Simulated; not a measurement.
# The vacancy V_C in K2PtC2 (P-3m1) at charge +1, part 2 of 2

How does the lattice of K2PtC2 (P-3m1) respond to V_C at charge +1, and which states lie at the filling edge? The model is a cell of 40 host atoms with 1 C taken out.

Plane-wave PAW DFT, PBEsol; relaxation and single points of a defect supercell at fixed charge in a uniform background.

So far: Set-up; Geometry, PBEsol.

## 2. Geometry, PBEsol (continued)

Level of this step: plane-wave PAW DFT, PBEsol; relaxation of all atoms of a defect supercell at fixed charge in a uniform background.

Step by step:

```csv
step,energy less that of the first step (eV),largest force component (eV/Å)
1,0.0000,3.7315
2,-0.4367,1.7298
3,-0.5151,0.7781
4,-0.5513,0.1547
5,-0.5540,0.0690
6,-0.5546,0.0205
7,-0.5548,0.0164
```

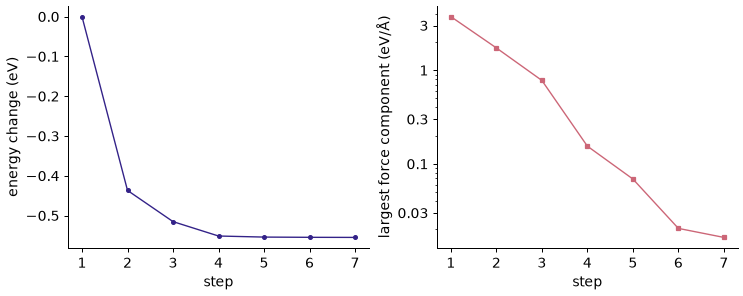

Energy and largest force along the relaxation.

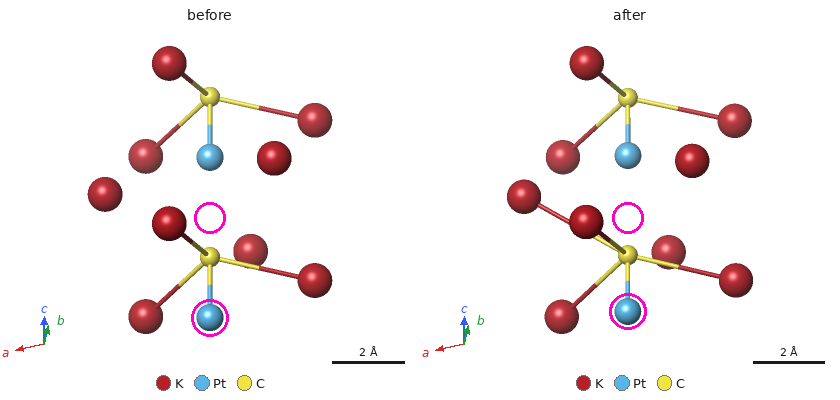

Before and after: the atoms that start within 5 Å of the centre. Pt33, which moves most, is ringed if it is among them. A ring with no atom in it marks the empty centre. Bonds to atoms that aren't drawn are left out.

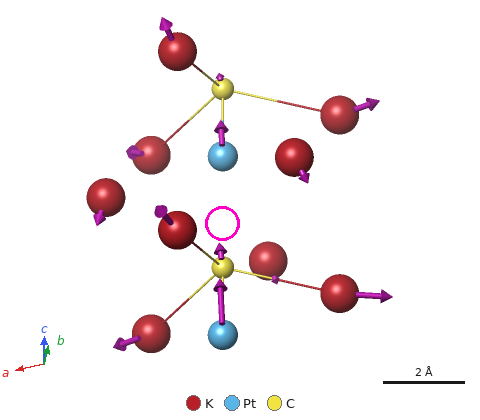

Displacements in the relaxation from the typed sites near the centre, exaggerated; the longest in the cell stands for 0.17 Å. A ring marks the centre wherever it is empty. Bonds to atoms that aren't drawn are left out.

The atoms that moved most (Å, from the sites as typed, ahead of the random displacement):

```csv
atom,dx,dy,dz,length
Pt33,0.005,0.009,0.166,0.166
K1,-0.107,-0.057,-0.002,0.121
K31,0.003,0.117,-0.001,0.117
K21,0.107,-0.037,0.009,0.114
K36,0.000,0.086,0.036,0.093
Pt38,0.003,0.006,0.093,0.093
K6,-0.074,-0.038,0.039,0.092
K26,0.069,-0.033,0.043,0.088
```

The relaxed structure:

```xyz
39
Lattice="10.1973 0.0000 0.0000 -5.0986 8.8311 0.0000 0.0000 0.0000 10.3824" Properties=species:S:1:pos:R:3 pbc="T T T"
K    -0.1077    2.8853    4.0183
K     2.5459    1.3918    1.1591
Pt    0.0009   -0.0044    2.5791
C     0.0090   -0.0088    4.5354
C    -0.0046   -0.0001    0.6211
K    -0.0752    2.9043    9.2504
K     2.5436    1.4543    6.3371
Pt    0.0051   -0.0050    7.7689
C     0.0047   -0.0038    9.7262
C     0.0034   -0.0062    5.8132
K    -2.5525    7.3587    4.0257
K    -0.0653    5.9108    1.1553
Pt   -2.5469    4.4168    2.5739
C    -2.5466    4.4265    4.5304
C    -2.5508    4.4075    0.6161
K    -2.5573    7.3526    9.1622
K    -0.0175    5.8702    6.3185
Pt   -2.5544    4.4152    7.7636
C    -2.5518    4.4175    9.7211
C    -2.5519    4.4164    5.8084
K     5.2047    2.9057    4.0297
K     7.6514    1.4694    1.1779
Pt    5.0953    0.0041    2.5778
C     5.0875   -0.0033    4.5328
C     5.1009    0.0006    0.6191
K     5.1669    2.9091    9.2553
K     7.6513    1.4663    6.4064
Pt    5.0903   -0.0104    7.7656
C     5.0898   -0.0066    9.7238
C     5.0917   -0.0076    5.8117
K     2.5510    7.4749    4.0198
K     5.1615    5.9170    1.1580
Pt    2.5528    4.4232    2.7611
C     2.5525    4.4247    4.6116
C     2.5516    4.4213    0.6765
K     2.5478    7.4434    9.2481
K     5.1132    5.8888    6.3075
Pt    2.5510    4.4203    7.8793
C     2.5512    4.4222    9.7699
```

The largest force component ends at 0.0164 eV/Å, within the tolerance of 0.02 eV/Å. The energy fell by 0.55 eV, counted from the randomly displaced start.

Neighbours of the ideal centre at the end:

```csv
atom,distance (Å)
C34,1.216
Pt38,2.051
K17,2.991
K37,2.996
K7,3.005
Pt33,3.067
K21,3.545
K31,3.554
K1,3.560
```

## 3. Levels and charges at this geometry

This run also reports how far each state near the gap is spread, and the spin density at the nuclei.

The input, qp1_M1.point/input.yaml:

```yaml
crystal:
  checkpoint: "../qp1_M1.relax_smeared.run"
  host: checkpoint
total_charge: 1
basis:
  ecutwfc: 420
  xc_grid: 2
hamiltonian:
  xc: pbesol
kpoints:
  mp_grid: { grid: [1, 1, 1], shift: [0.25, 0.25, 0.25] }
magnetization:
  spin_polarized: true
  initial_magnetization: 1
  spin_locking: { lock_magnetization: hard }
scf:
  occupations: { method: fermi_dirac, width: 0.01 }
  max_iter: 60
output:
  forces: true
  eigenvalues: true
  charged_corrections:
    epsilon: [3.44, 3.44, 16.86]
    static_epsilon: [5.98, 5.98, 26.06]
    defect_position: [0.5, 0.5, 0.561057]
  eigenstates: { localisation: true }
  populations: true
  efg: {}
  band_densities: [{ bands: [v1, v1] }, { bands: [c1, c1] }]
  write_density: true
  write_potential: true
  volumetric_format: npy
  elf: true
checkpoint:
  read: "../qp1_M1.relax_smeared.run"
  write: "../qp1_M1.point.run"
  compress: false
  write_wavefunctions: false
  write_every: 100000
```

Command:

```console
> dft run input.yaml --threads 4 --pin off --max-ram 6594MiB --backend cpu --events-out ev --progress --plain --runs-dir out
```

Numbers of over 12 decimals in the logs are rounded to 6 here.

What it wrote:

```text
[...]
crystal.checkpoint: the structure is that of <dir>, a `relax` run, at its step 7: its result, under pbesol at a charge of 1 e; 39 atoms read, 0 with a starting moment; crystal.structure_sha256 for this input is
Pt: output.efg is read without spin–orbit coupling, which moves field gradients at and beside such atoms by some per cent and up to a factor of two; PAW files take it under magnetization.noncollinear and magnetization.spin_orbit
[...]
Crystal: 39 atoms, lattice volume = 934.964 Å³
Basis set: ecut = 420 eV, 18287 PW (Γ), exchange–correlation on 144×144×144 points (8 copies of the dense FFT grid, shifted against one another)
Bands: 213, of which v1, the nominal top of the filled ones, is band 174 counted from 1 (173 counted from 0)
Symmetry: 1 space group operations
[...]
k-points: 1
[...]
Stability of the state it starts from, as read at its close in the collinear treatment: not read negative (Ritz values of 1 − χ₀K, real part plus size of imaginary part, from 0.22 to 0.23, by its mixing steps under no symmetry); [...]
Starting moments: Σ|m| = 1 μB on 39 of 39 sites; this step starts from the density that it was given
[...]
SCF iter   1: F=—  HF=-127030.501048 eV  |F-HF|=—  |Δ(HF+E_count)|=         —  Δρ=3.69e-7 (↑3.69e-7 ↓3.20e-7)  dr2=6.64e-9  dr2_m=1.26e-10  M=1.000 μB ∫|m|=1.154 μB  β_m=0.30  ethr=6.06e-12  ⟨swp⟩=4.0  Hψ=1054  notcnv=0
[...]
spin=Collinear: Resta preconditioning applied to the charge; magnetization (m = ρ↑ − ρ↓) channel mixes plain (no charge-response kernel on spin).
SCF iter   2: F=-127030.501048 eV  HF=-127030.501048 eV  |F-HF|=5.24e-10  |Δ(HF+E_count)|=  2.33e-10  Δρ=2.17e-7 (↑2.17e-7 ↓1.64e-7)  dr2=1.86e-9  dr2_m=8.25e-11  M=1.000 μB ∫|m|=1.154 μB  ethr=1.91e-12  ⟨swp⟩=6.0  Hψ=1870  notcnv=0
SCF 1 converged in 2 iterations: F = -127030.501048 eV  dr2 = 1.86e-9
[...]
SCF converged after 2 iterations
[...]
Magnetization: 1.0000 μB (174.0000 up, 173.0000 down)
Absolute magnetization: 1.1506 μB (∫|ρ↑−ρ↓|, with the PAW one-centre terms)
[...]
Per-site moments (μB) at R_I (Å): [(0.00736953, 1.208669), (0.000482311, 1.218941), (0.00221016, 0.807009), [... 36 left out ...]
Free energy (F): -127030.501048 eV
[...]
Internal energy: -127030.497698 eV  (E = F + TS)
E sigma→0 (E₀):  -127030.499373 eV
Entropy (-TS):   -0.003350 eV (-0.086 meV/atom)
Fermi energy:    5.611997 (↑ 5.611997, ↓ 5.634078) eV
[...]
--- Forces (eV/Å), atoms counted from 1 ---
  atom   1  K     -0.00002721    -0.00099834    -0.00029227
  atom   2  K     -0.00029439     0.00029078    -0.00118180
  [... 4 atoms left out ...]
  atom   7  K      0.00064885     0.00025209     0.00075177
  [... 9 atoms left out ...]
  atom  17  K      0.00067681     0.00075761    -0.00030602
  [... 3 atoms left out ...]
  atom  21  K      0.00029331    -0.00078130    -0.00069600
  [... 9 atoms left out ...]
  atom  31  K      0.00042902     0.00106430    -0.00094623
  [... 1 atom left out ...]
  atom  33  Pt    -0.00025591     0.00091599    -0.01486657
  atom  34  C     -0.00006102    -0.00283256     0.01640446
  [... 2 atoms left out ...]
  atom  37  K     -0.00003078     0.00080942     0.00040259
  atom  38  Pt    -0.00160533     0.00227173    -0.00185833
  atom  39  C      0.00053713    -0.00181193     0.00393708
  max |Σ_I F_I| component: 2.04e-5 eV/Å
--- PAW observables at the nuclei: V_zz in 10²¹ V/m², potentials from the cell's mean, atoms counted from 1 ---
  atom   1  K  V_zz =    +2.582573   η = 0.7007   by run symmetry: allowed
            electrostatic potential = -2065.003818 V   contact ρ = 34666.905152 e/Å³   contact ρ_s (e/Å³): all electrons +0.297443, valence +0.297840
  [... 10 lines on atoms farther from the defect left out ...]
  atom   7  K  V_zz =    -2.186730   η = 0.7409   by run symmetry: allowed
[...]
atom  17  K  V_zz =    -1.893774   η = 0.9118   by run symmetry: allowed
[...]
atom  21  K  V_zz =    +2.442913   η = 0.8022   by run symmetry: allowed
[...]
atom  31  K  V_zz =    -2.526830   η = 0.9313   by run symmetry: allowed
[...]
atom  33  Pt V_zz =   -50.512038   η = 0.8970   by run symmetry: allowed
[...]
atom  34  C  V_zz =    +5.985507   η = 0.9329   by run symmetry: allowed
[...]
atom  37  K  V_zz =    -1.916599   η = 0.9224   by run symmetry: allowed
[...]
atom  38  Pt V_zz =   -10.871091   η = 0.7461   by run symmetry: allowed
[...]
atom  39  C  V_zz =    -3.304531   η = 0.4263   by run symmetry: allowed
[...]
F Makov-Payne    = n/a  (the rows are of the electrons' constant alone; dft place-levels tells what screens the charge)
[...]
--- Band table (eV) ---
[...]
--- Löwdin populations: 39 sites ---
  site symbol       q [e]    m [muB]
     0      K      8.2888     0.0238
     1      K      8.2682     0.0005
  [... 4 atoms left out ...]
     6      K      8.2792     0.0004
  [... 9 atoms left out ...]
    16      K      8.2854     0.0079
  [... 3 atoms left out ...]
    20      K      8.2862     0.0159
  [... 9 atoms left out ...]
    30      K      8.2744     0.0036
  [... 1 atom left out ...]
    32     Pt     17.8303     0.1154
    33      C      4.7584     0.6715
  [... 2 atoms left out ...]
    36      K      8.2882     0.0135
    37     Pt     18.1923     0.0121
    38      C      4.3635     0.0874
  spilling = 0.004181 (of n_electrons = 347.000000)
--- Band densities, each state counted as filled ---
  window                                       electrons  max residual (eV)  cut levels
  bands: [v1, v1]                    1.000000 + 1.000000             8.0e-6           0
  bands: [c1, c1]                    1.000000 + 1.000000             7.6e-6           0
```

Elapsed: 27 s, on 4 threads of Arm Neoverse V1, shared host; peak memory 2.1 GiB.

From eigenstates.tsv, first k-point; energies on the run's zero. The participation number counts the atoms that a state is spread over, of 39; bands count from 0.

```csv
spin,band,energy (eV),occupation,participation,largest share on,share
down,167,5.263,1.00,12.4,Pt28,0.14
down,168,5.299,1.00,13.1,Pt18,0.13
down,169,5.312,1.00,9.5,Pt28,0.19
down,170,5.331,1.00,9.5,Pt18,0.19
down,171,5.361,1.00,12.7,Pt8,0.15
down,172,5.386,1.00,13.4,Pt8,0.14
down,173,5.881,0.00,4.3,C34,0.41
down,174,6.227,0.00,4.9,C34,0.38
down,175,7.266,0.00,5.1,Pt38,0.39
down,176,7.513,0.00,30.9,Pt38,0.07
down,177,7.581,0.00,33.0,Pt38,0.06
up,168,5.292,1.00,10.8,Pt18,0.17
up,169,5.308,1.00,11.1,Pt28,0.17
up,170,5.330,1.00,11.5,Pt18,0.16
up,171,5.361,1.00,12.8,Pt8,0.15
up,172,5.386,1.00,13.7,Pt8,0.14
up,173,5.580,0.96,4.6,C34,0.38
up,174,5.644,0.04,4.3,C34,0.40
up,175,7.177,0.00,4.7,Pt38,0.41
up,176,7.481,0.00,26.9,Pt38,0.10
up,177,7.561,0.00,32.7,Pt3,0.05
up,178,7.586,0.00,31.6,Pt38,0.08
```

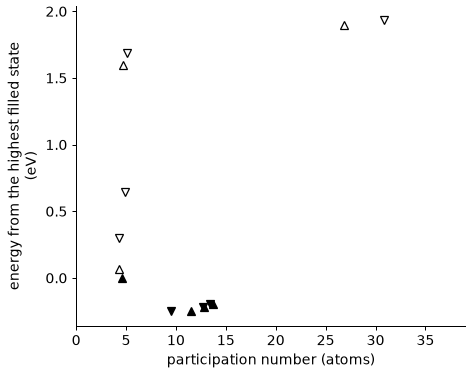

States next to the filling edge at the first k-point: energy against spread. Filled marks are occupied, open marks empty; triangles up and down are the spins.

Under PBEsol at one point at (¼, ¼, ¼), the highest filled state is spin up, spread over 5 of 39 atoms, and the lowest empty one, 0.06 eV above it, is spin up, spread over 4 of 39 atoms.

Valence electrons by atom (Löwdin), nearest atoms first, with the excess over far atoms of the same element, which can also hold differences between inequivalent host sites (the log counts sites from 0):

```csv
atom,distance from the centre (Å),electrons,excess
C34,1.22,4.758,0.180
Pt38,2.05,18.192,0.117
K17,2.99,8.285,0.015
K37,3.00,8.288,0.018
K7,3.00,8.279,0.009
Pt33,3.07,17.830,-0.245
K21,3.54,8.286,0.016
K31,3.55,8.274,0.004
```

The largest moments in the atoms' spheres: C34 0.29, Pt33 0.09, C39 0.02, Pt38 0.01, C35 -0.01, K1 0.01 μB.

Contact couplings A = (2/3) μ0 ge μB gN μN ρs / (2S h), for each element's most abundant magnetic isotope:

```csv
atom,isotope,distance from the centre (Å),contact spin density (e/Å³),A (MHz)
Pt33,195Pt,3.07,-1.19,-171.5
Pt38,195Pt,2.05,-0.950,-137.3
Pt3,195Pt,6.04,0.668,96.6
Pt13,195Pt,6.05,0.513,74.2
Pt8,195Pt,5.45,0.294,42.5
Pt18,195Pt,5.45,0.222,32.1
C34,13C,1.22,0.170,28.2
Pt23,195Pt,6.04,0.119,17.1
C35,13C,5.15,-0.102,-17.0
K1,39K,3.56,0.297,9.2
```

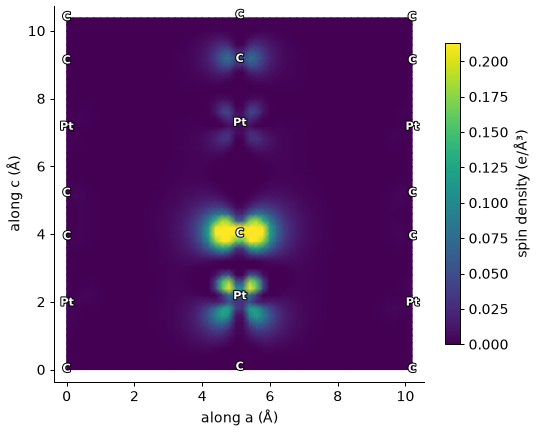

Spin density in the ac plane at fractional y = 0.500, through the centre, with atoms of Pt and C within 0.45 Å of it.

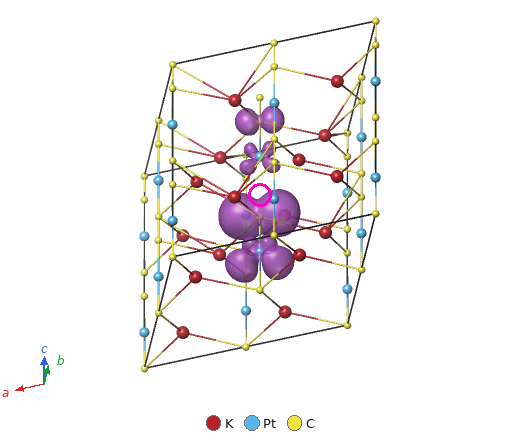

Surface of spin density = 0.0095 e/Å³, which holds about 70 % of the integral of its size. A ring marks the centre wherever it is empty.

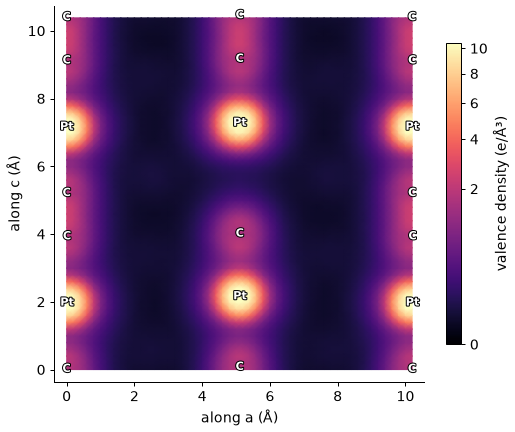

Valence density in the ac plane at fractional y = 0.500, through the centre, with atoms of Pt and C within 0.45 Å of it. It is the smooth field of the valence electrons, not physical close to the nuclei. The colour scale is stretched toward low values.

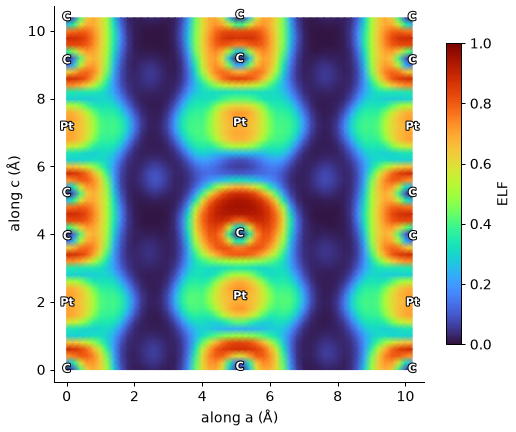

ELF in the ac plane at fractional y = 0.500, through the centre, with atoms of Pt and C within 0.45 Å of it. It is the smooth field of the valence electrons, not physical close to the nuclei.

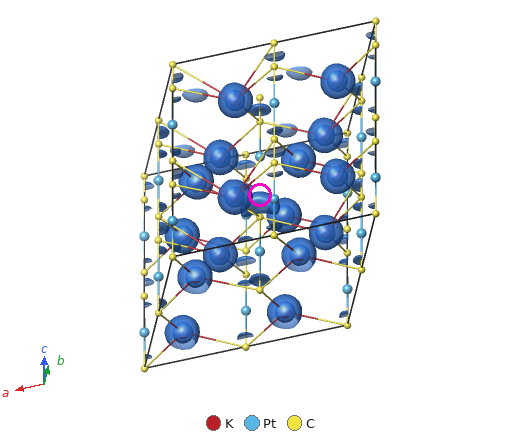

Surface of ELF = 0.85. A ring marks the centre wherever it is empty.

From the caveats of place-levels on the PBEsol run of this state at one point at (¼, ¼, ¼), each cut to its opening words:

- charge +1 (1 μB): how wide its charge is, is not read beside other atoms or cores, and a band state would take no correction
- charge +1 (1 μB): its alignment with the host at atomic sites is doubtful: the mean over the far sites moves by -0.0533 eV from their farther parts to their nearer, more than [...]

## 4. Outcome

```json
{
 "charge": "+1",
 "total moment": "1.00 μB, locked in the input",
 "energy gained in the first finished relaxation of this state as set up": "0.55 eV, from the randomly displaced start",
 "largest displacement from the ideal sites": "0.17 Å",
 "atoms nearest to the centre": "C 1.22, Pt 2.05, K 2.99, K 3.00, K 3.00, Pt 3.07 Å",
 "correction by place-levels, image charge and alignment (PBEsol)": "0.06 eV",
 "highest filled state at the first k-point": "spin up, spread over 5 of 39 atoms",
 "lowest empty state at the first k-point": "0.06 eV above it, spin up, spread over 4 of 39 atoms",
 "largest contact hyperfine coupling": "-172 MHz (195Pt, Pt33)"
}
```

**Reading.** At charge +1 the cell relaxes by 0.55 eV from its start (a figure that depends in part on that start) in its first finished relaxation; after the last one (PBEsol) atoms stand up to 0.17 Å from the ideal sites; at the first k-point the highest filled state is spread over 5 of 39 atoms and the lowest empty one lies 0.06 eV above it. place-levels (PBEsol) holds charge +1 at 1 μB, and puts (+2/+1) at 0.00 eV (with band filling) and (+1/0) at 0.30 eV above the valence top, with a gap of 0.88 eV. The energy fell by 0.555 eV from the randomly displaced start; against the sites as typed, Pt33 ends farthest off, by 0.17 Å. Fixed occupations did not converge here, and a width of 0.01 eV did. What this leaves open: one k-point off the zone centre stands for the whole zone; PBEsol makes the gap too small and tends to spread out bound carriers; spin–orbit coupling, which can matter with heavy atoms, is left out.

[Logs are printed without paths, hosts, clocks, repeated set-up lines and the standing remarks that a program may print on its own settings, such as how far it seeks lower states.]

[Hosts, paths, dates, database ids (printed as entryN), source tags and the programs' standing remarks are cut or masked in the printed files.]

[A defect's name tells the site on which it was built; relaxed atoms can leave that site.]

[For some hosts the program warned that the k-mesh of the response run may be too coarse for force constants and the static dielectric constant; such warnings are not shown here.]
